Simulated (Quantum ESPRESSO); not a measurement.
## Angle-resolved view of the (001) face of LiPb (slab Li2Pb3)

How far below the vacuum do the levels of the (001) face of LiPb (slab Li2Pb3) lie, and where along the normal do they sit?

Method: DFT, PBEsol, plane waves, ultrasoft GBRV pseudopotentials, scalar-relativistic, in the first sound run; inputs show where later runs differ, in Quantum ESPRESSO 7.5.

### 1. Starting point

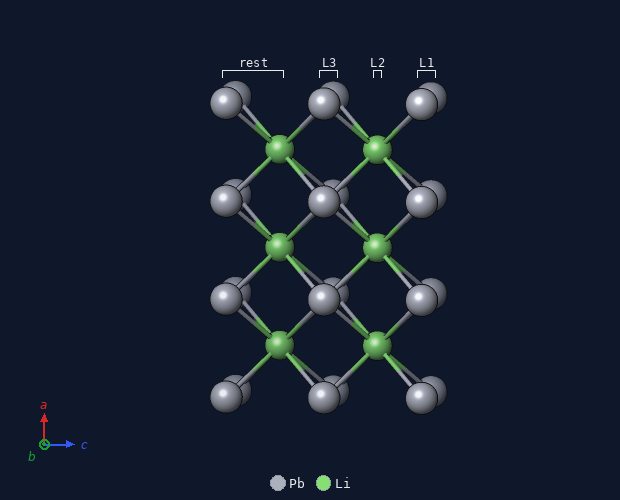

The starting structure, seen from the side, with the c axis across the page (lead light grey, lithium green). 3×1×1 cells are drawn. Some periodic images of atoms are drawn too.

The cell holds 5 atoms: 3 Pb and 2 Li. Its edges and angles: a = 3.542 Å, b = 3.542 Å, c = 21.084 Å, α = 90.0°, β = 90.0°, γ = 90.0°. It derives from LiPb. How the cell was made: not stoichiometric; both faces alike. Regions: L1, 1 atom (1 Pb); L2, 1 atom (1 Li); L3, 1 atom (1 Pb); rest, 2 atoms (1 Li and 1 Pb). Vacuum lies along c.

### 2. Relaxing the atoms

Levels and vacuum steps follow bond lengths, so the atoms are relaxed first. 1 atoms are held to stand for the bulk.

relax.in

```
&control
  calculation = 'relax'
  prefix = 'pes'
  outdir = './tmp'
  pseudo_dir = './pp'
  tprnfor = .true.
  nstep = 45
  forc_conv_thr = 0.00117
/
&system
  ibrav = 0
  nat = 5
  ntyp = 2
  ecutwfc = 40.0
  ecutrho = 200.0
  occupations = 'smearing'
  nbnd = 32
  smearing = 'fd'
  degauss = 0.00367
/
&electrons
  conv_thr = 3e-08
  mixing_beta = 0.3
  electron_maxstep = 120
  mixing_mode = 'local-TF'
/
&ions
/
ATOMIC_SPECIES
Pb 207.2000 pb_pbesol_v1.uspp.F.UPF
Li 6.9400 li_pbesol_v1.4.uspp.F.UPF
CELL_PARAMETERS angstrom
 3.541842756 0.000000000 0.000000000
 0.000000000 3.541842756 0.000000000
 0.000000000 0.000000000 21.083685513
ATOMIC_POSITIONS crystal
Pb 1.000000000 1.000000000 0.667989736
Li 0.500000000 0.500000000 0.583994868
Pb 1.000000000 1.000000000 0.500000000 0 0 0
Li 0.500000000 0.500000000 0.416005132
Pb 1.000000000 1.000000000 0.332010264
K_POINTS automatic
8 8 1 0 0 0
```

On the command line:

```
$ OMP_NUM_THREADS=1 mpirun -n 4 pw.x -nk 4 -in relax.in > relax.out
```

Output:

```text
Program PWSCF v.7.5 starts

     This program is part of the open-source Quantum ESPRESSO suite
     for quantum simulation of materials; please cite
         "P. Giannozzi et al., J. Phys.:Condens. Matter 21 395502 (2009);
         "P. Giannozzi et al., J. Phys.:Condens. Matter 29 465901 (2017);
         "P. Giannozzi et al., J. Chem. Phys. 152 154105 (2020);
          URL
     in publications or presentations arising from this work. More details at

     Parallel version (MPI & OpenMP), running on       4 processor cores
     Number of MPI processes:                 4
     Threads/MPI process:                     1

     MPI processes distributed on     1 nodes
     24590 MiB available memory on the printing compute node when the environment starts

     Current dimensions of program PWSCF are:
     Max number of different atomic species (ntypx) = 10
     Max number of k-points (npk) =  40000
     Max angular momentum in pseudopotentials (lmaxx) =  4
     Message from routine setup:
     using ibrav=0 with symmetry is DISCOURAGED, use correct ibrav instead

     K-points division:     npool     =       4
     Subspace diagonalization in iterative solution of the eigenvalue problem:
     a serial algorithm will be used

     G-vector sticks info
     --------------------
     sticks:   dense  smooth     PW     G-vecs:    dense   smooth      PW
     Sum         717     577    177                85143    61025   10369

     Using Slab Decomposition

     bravais-lattice index     =            0
     lattice parameter (alat)  =       6.6931  a.u.
     unit-cell volume          =    1784.8498 (a.u.)^3
     number of atoms/cell      =            5
     number of atomic types    =            2
     number of electrons       =        48.00
     number of Kohn-Sham states=           32
     kinetic-energy cutoff     =      40.0000  Ry
     charge density cutoff     =     200.0000  Ry
     scf convergence threshold =      3.0E-08
     mixing beta               =       0.3000
     number of iterations used =            8  local-TF  mixing
     energy convergence thresh.=      1.0E-04
     force convergence thresh. =      1.2E-03
     Exchange-correlation= SLA  PW   PSX  PSC
                           (   1   4  10   8   0   0   0)
     nstep                     =           45

     celldm(1)=   6.693113  celldm(2)=   0.000000  celldm(3)=   0.000000
     celldm(4)=   0.000000  celldm(5)=   0.000000  celldm(6)=   0.000000

     crystal axes: (cart. coord. in units of alat)
               a(1) = (   1.000000   0.000000   0.000000 )
               a(2) = (   0.000000   1.000000   0.000000 )
               a(3) = (   0.000000   0.000000   5.952745 )

     reciprocal axes: (cart. coord. in units 2 pi/alat)
               b(1) = (  1.000000  0.000000  0.000000 )
               b(2) = (  0.000000  1.000000  0.000000 )
               b(3) = (  0.000000  0.000000  0.167990 )

     PseudoPot. # 1 for Pb read from file:
     ./pp/pb_pbesol_v1.uspp.F.UPF
     Pseudo is Ultrasoft + core correction, Zval = 14.0
     Generated by new atomic code, or converted to UPF format
     Using radial grid of  899 points,  6 beta functions with:
                l(1) =   0
                l(2) =   0
                l(3) =   1
                l(4) =   1
                l(5) =   2
                l(6) =   2
     Q(r) pseudized with  6 coefficients,  rinner =    1.000   1.000   1.000
                                                       1.000   1.000

     PseudoPot. # 2 for Li read from file:
     ./pp/li_pbesol_v1.4.uspp.F.UPF
     Pseudo is Ultrasoft, Zval =  3.0
     Generated by new atomic code, or converted to UPF format
     Using radial grid of  751 points,  5 beta functions with:
                l(1) =   0
                l(2) =   0
                l(3) =   0
                l(4) =   1
                l(5) =   1
     Q(r) pseudized with 10 coefficients,  rinner =    1.150   1.150   1.150

     atomic species   valence    mass     pseudopotential
     Pb               14.00   207.20000     Pb( 1.00)
     Li                3.00     6.94000     Li( 1.00)

     16 Sym. Ops., with inversion, found

   Cartesian axes

     site n.     atom                  positions (alat units)
         1        Pb     tau(   1) = (   1.0000000   1.0000000   3.9763723  )
         2        Li     tau(   2) = (   0.5000000   0.5000000   3.4763723  )
         3        Pb     tau(   3) = (   1.0000000   1.0000000   2.9763723  )
         4        Li     tau(   4) = (   0.5000000   0.5000000   2.4763723  )
         5        Pb     tau(   5) = (   1.0000000   1.0000000   1.9763723  )

     number of k points=    15  Fermi-Dirac smearing, width (Ry)=  0.0037
                       cart. coord. in units 2pi/alat
        k(    1) = (   0.0000000   0.0000000   0.0000000), wk =   0.0312500
        k(    2) = (   0.0000000   0.1250000   0.0000000), wk =   0.1250000
        k(    3) = (   0.0000000   0.2500000   0.0000000), wk =   0.1250000
        k(    4) = (   0.0000000   0.3750000   0.0000000), wk =   0.1250000
        k(    5) = (   0.0000000  -0.5000000   0.0000000), wk =   0.0625000
        k(    6) = (   0.1250000   0.1250000   0.0000000), wk =   0.1250000
        k(    7) = (   0.1250000   0.2500000   0.0000000), wk =   0.2500000
        k(    8) = (   0.1250000   0.3750000   0.0000000), wk =   0.2500000
        k(    9) = (   0.1250000  -0.5000000   0.0000000), wk =   0.1250000
        k(   10) = (   0.2500000   0.2500000   0.0000000), wk =   0.1250000
        k(   11) = (   0.2500000   0.3750000   0.0000000), wk =   0.2500000
        k(   12) = (   0.2500000  -0.5000000   0.0000000), wk =   0.1250000
        k(   13) = (   0.3750000   0.3750000   0.0000000), wk =   0.1250000
        k(   14) = (   0.3750000  -0.5000000   0.0000000), wk =   0.1250000
        k(   15) = (  -0.5000000  -0.5000000   0.0000000), wk =   0.0312500

     Dense  grid:    85143 G-vectors     FFT dimensions: (  32,  32, 180)

     Smooth grid:    61025 G-vectors     FFT dimensions: (  27,  27, 162)

     Estimated max dynamical RAM per process >     143.08 MB

     Estimated total dynamical RAM >     509.97 MB

     Check: negative core charge=   -0.000007

     Initial potential from superposition of free atoms

     starting charge      47.0920, renormalised to      48.0000

     negative rho (up, down):  4.801E-02 0.000E+00
     Starting wfcs are   37 randomized atomic wfcs

     total cpu time spent up to now is        2.1 secs

     per-process dynamical memory:    74.3 Mb

     Self-consistent Calculation

     iteration #  1     ecut=    40.00 Ry     beta= 0.30
[...]
Energy error            =      7.7E-04 Ry
     Gradient error          =      3.7E-03 Ry/Bohr

     number of scf cycles    =   8
     number of bfgs steps    =   7

     energy             old  =    -520.4232444706 Ry
     energy             new  =    -520.4240144052 Ry

     CASE: energy            _new < energy            _old

     new trust radius        =       0.0750314842 bohr
     new conv_thr            =       0.0000000010 Ry

ATOMIC_POSITIONS (crystal)
Pb               1.0000000000        1.0000000000        0.6625204735
Li               0.5000000000        0.5000000000        0.5791064914
Pb               1.0000000000        1.0000000000        0.5000000000    0   0   0
Li               0.5000000000        0.5000000000        0.4208935086
Pb               1.0000000000        1.0000000000        0.3374795265

     XML data file
     NEW-OLD atomic charge density approx. for the potential

     Check: negative core charge=   -0.000007

[...]
per-process dynamical memory:    94.2 Mb

     Self-consistent Calculation

[...]
End of self-consistent calculation

[...]
k = 0.0000 0.2500 0.0000 (  7639 PWs)   bands (ev):

[...]
k = 0.0000 0.3750 0.0000 (  7640 PWs)   bands (ev):

[...]
k = 0.0000-0.5000 0.0000 (  7586 PWs)   bands (ev):

[...]
k = 0.1250 0.1250 0.0000 (  7637 PWs)   bands (ev):

[...]
k = 0.1250 0.2500 0.0000 (  7620 PWs)   bands (ev):

[...]
k = 0.1250 0.3750 0.0000 (  7609 PWs)   bands (ev):

[...]
k = 0.1250-0.5000 0.0000 (  7610 PWs)   bands (ev):

[...]
k = 0.2500 0.2500 0.0000 (  7622 PWs)   bands (ev):

[...]
k = 0.2500 0.3750 0.0000 (  7605 PWs)   bands (ev):

[...]
k = 0.2500-0.5000 0.0000 (  7598 PWs)   bands (ev):

[...]
k = 0.3750 0.3750 0.0000 (  7624 PWs)   bands (ev):

[...]
k = 0.3750-0.5000 0.0000 (  7666 PWs)   bands (ev):

   -44.0135 -44.0123 -14.9908 -14.9768 -14.9762 -14.9706 -14.9676 -14.9647
   -14.9625 -14.9520 -14.8828 -14.8767 -14.8642 -14.7446 -14.7416 -14.7224
   -14.6952  -5.8124  -5.1043  -4.3994  -0.9491   0.0969   0.1384   0.8416
     1.1138   1.6881   2.0990   3.9133   4.6842   5.3167   5.8473   5.9632

          k =-0.5000-0.5000 0.0000 (  7692 PWs)   bands (ev):

   -44.0134 -44.0121 -14.9909 -14.9895 -14.9895 -14.9840 -14.9813 -14.9635
   -14.9635 -14.9541 -14.8753 -14.8753 -14.8730 -14.7154 -14.7152 -14.6974
   -14.6837  -5.4401  -4.7678  -4.0689  -0.7200  -0.7200   0.4252   0.4252
     1.2987   1.2987   2.0370   4.1463   4.3212   5.0867   5.1376   5.7396

     the Fermi energy is     1.7533 ev

!    total energy              =    -520.42490835 Ry
[...]
smearing contrib. (-TS)   =      -0.00186231 Ry
     internal energy E=F+TS    =    -520.42304604 Ry

     The total energy is F=E-TS. E is the sum of the following terms:
     one-electron contribution =   -1448.63482168 Ry
     hartree contribution      =     740.17393625 Ry
     xc contribution           =    -195.69594199 Ry
     ewald contribution        =     383.73378138 Ry

     convergence has been achieved in  13 iterations

[...]
Forces acting on atoms (cartesian axes, Ry/au):

     atom    1 type  1   force =     0.00000000    0.00000000   -0.00230065
     atom    2 type  2   force =     0.00000000    0.00000000   -0.00280033
     atom    3 type  1   force =     0.00000000    0.00000000    0.00000000
     atom    4 type  2   force =     0.00000000    0.00000000    0.00280033
     atom    5 type  1   force =     0.00000000    0.00000000    0.00230065

     Total force =     0.005125     Total SCF correction =     0.000107
     Energy error            =      8.9E-04 Ry
     Gradient error          =      2.8E-03 Ry/Bohr

     number of scf cycles    =   9
     number of bfgs steps    =   8

     energy             old  =    -520.4240144052 Ry
     energy             new  =    -520.4249083451 Ry

     CASE: energy            _new < energy            _old

     new trust radius        =       0.1125472263 bohr
     new conv_thr            =       0.0000000007 Ry

ATOMIC_POSITIONS (crystal)
Pb               1.0000000000        1.0000000000        0.6596956625
Li               0.5000000000        0.5000000000        0.5765402002
Pb               1.0000000000        1.0000000000        0.5000000000    0   0   0
Li               0.5000000000        0.5000000000        0.4234597998
Pb               1.0000000000        1.0000000000        0.3403043375

     XML data file
     NEW-OLD atomic charge density approx. for the potential

     Check: negative core charge=   -0.000007

[...]
per-process dynamical memory:    94.2 Mb

     Self-consistent Calculation

[...]
iteration #  4     ecut=    40.00 Ry     beta= 0.30
     Davidson diagonalization with overlap
     ethr =  2.49E-07,  avg # of iterations =  5.4

     negative rho (up, down):  4.890E-02 0.000E+00

     total cpu time spent up to now is      198.2 secs

     total energy              =    -520.42559341 Ry
     estimated scf accuracy    <       0.00002476 Ry

     iteration #  5     ecut=    40.00 Ry     beta= 0.30
     Davidson diagonalization with overlap
     ethr =  5.16E-08,  avg # of iterations =  6.5

     negative rho (up, down):  4.900E-02 0.000E+00

     total cpu time spent up to now is      200.0 secs

     total energy              =    -520.42560067 Ry
     estimated scf accuracy    <       0.00001754 Ry

     iteration #  6     ecut=    40.00 Ry     beta= 0.30
     Davidson diagonalization with overlap
     ethr =  3.65E-08,  avg # of iterations =  2.2

     negative rho (up, down):  4.926E-02 0.000E+00

     total cpu time spent up to now is      201.4 secs

     total energy              =    -520.42560420 Ry
     estimated scf accuracy    <       0.00000976 Ry

     iteration #  7     ecut=    40.00 Ry     beta= 0.30
     Davidson diagonalization with overlap
     ethr =  2.03E-08,  avg # of iterations =  4.3

     negative rho (up, down):  4.946E-02 0.000E+00

     total cpu time spent up to now is      203.1 secs

     total energy              =    -520.42560801 Ry
     estimated scf accuracy    <       0.00000702 Ry

     iteration #  8     ecut=    40.00 Ry     beta= 0.30
     Davidson diagonalization with overlap
     ethr =  1.46E-08,  avg # of iterations =  1.9

     negative rho (up, down):  4.966E-02 0.000E+00

     total cpu time spent up to now is      204.5 secs

     total energy              =    -520.42560914 Ry
     estimated scf accuracy    <       0.00000130 Ry

     iteration #  9     ecut=    40.00 Ry     beta= 0.30
     Davidson diagonalization with overlap
     ethr =  2.71E-09,  avg # of iterations =  7.0

     negative rho (up, down):  4.971E-02 0.000E+00

     total cpu time spent up to now is      206.7 secs

     total energy              =    -520.42560963 Ry
     estimated scf accuracy    <       0.00000144 Ry

     iteration # 10     ecut=    40.00 Ry     beta= 0.30
     Davidson diagonalization with overlap
     ethr =  2.71E-09,  avg # of iterations =  2.5

     negative rho (up, down):  4.980E-02 0.000E+00

     total cpu time spent up to now is      208.2 secs

     total energy              =    -520.42560976 Ry
     estimated scf accuracy    <       0.00000012 Ry

     iteration # 11     ecut=    40.00 Ry     beta= 0.30
     Davidson diagonalization with overlap
     ethr =  2.41E-10,  avg # of iterations =  7.8

     negative rho (up, down):  4.981E-02 0.000E+00

     total cpu time spent up to now is      210.3 secs

     total energy              =    -520.42560983 Ry
     estimated scf accuracy    <       0.00000005 Ry

     iteration # 12     ecut=    40.00 R
```

It took 4 min on 4 MPI ranks of Intel Xeon Platinum 8488C (Sapphire Rapids), shared host.

The steps of the relaxation:

```
step  energy less that of the first step (eV)  largest force (eV/Å)
   1                                   0.0000                0.1540
   2                                  -0.0017                0.1471
   3                                  -0.0036                0.1485
   4                                  -0.0063                0.1461
   5                                  -0.0104                0.1394
   6                                  -0.0161                0.1320
   7                                  -0.0241                0.1176
   8                                  -0.0346                0.0961
   9                                  -0.0467                0.0720
  10                                  -0.0563                0.0207
  11                                  -0.0569                0.0023
```

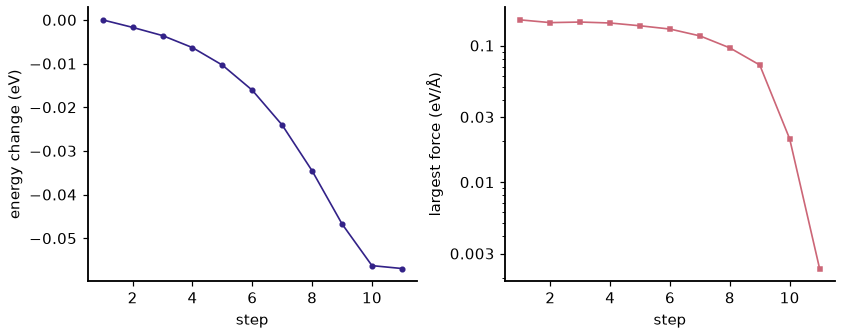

Energy and largest force along the relaxation.

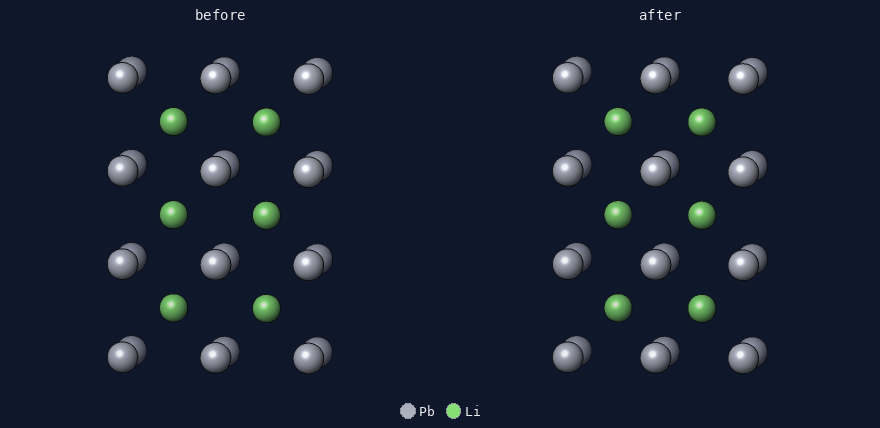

The structure before and after the relaxation, drawn at the same scale.

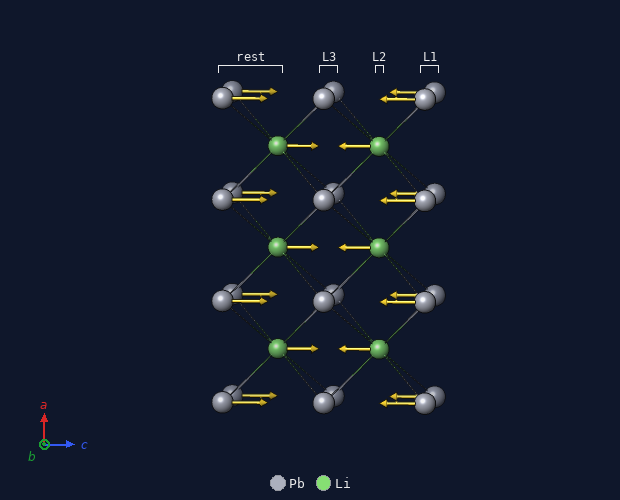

Displacements in the relaxation, exaggerated; the longest in the cell stands for 0.20 Å. 3×1×1 cells are drawn. Some periodic images of atoms are drawn too.

The atoms that moved most (Å):

```
atom     dx     dy      dz  length
 Pb1  0.000  0.000  -0.197   0.197
 Pb5  0.000  0.000   0.197   0.197
 Li2  0.000  0.000  -0.177   0.177
 Li4  0.000  0.000   0.177   0.177
```

The relaxed structure:

```xyz
5
Lattice="3.5418 0.0000 0.0000 0.0000 3.5418 0.0000 0.0000 0.0000 21.0837" Properties=species:S:1:pos:R:3
Pb    3.5418    3.5418   13.8872
Li    1.7709    1.7709   12.1359
Pb    3.5418    3.5418   10.5418
Li    1.7709    1.7709    8.9478
Pb    3.5418    3.5418    7.1965
```

Numbers from this step:

| Property | Result |
| --- | --- |
| free energy | -7080.7518 eV |
| Fermi energy | 1.731 eV |

The relaxation ends 11 meV an atom lower, with a reported largest force of 0.0023 eV/Å.

(Part 1 of 6 ends here.)

[Logs are printed without paths, hosts, clocks, repeated set-up lines and the standing remarks that a program may print on its own settings, such as how far it seeks lower states.]

[Hosts, paths, dates, database ids (printed as entryN), source tags and the programs' standing remarks are cut or masked in the printed files.]

[Maps of the electrostatic potential energy from the unnamed code leave out the sawtooth potential of an applied field or a dipole correction, so their vacuum need not be flat; work functions include it.]
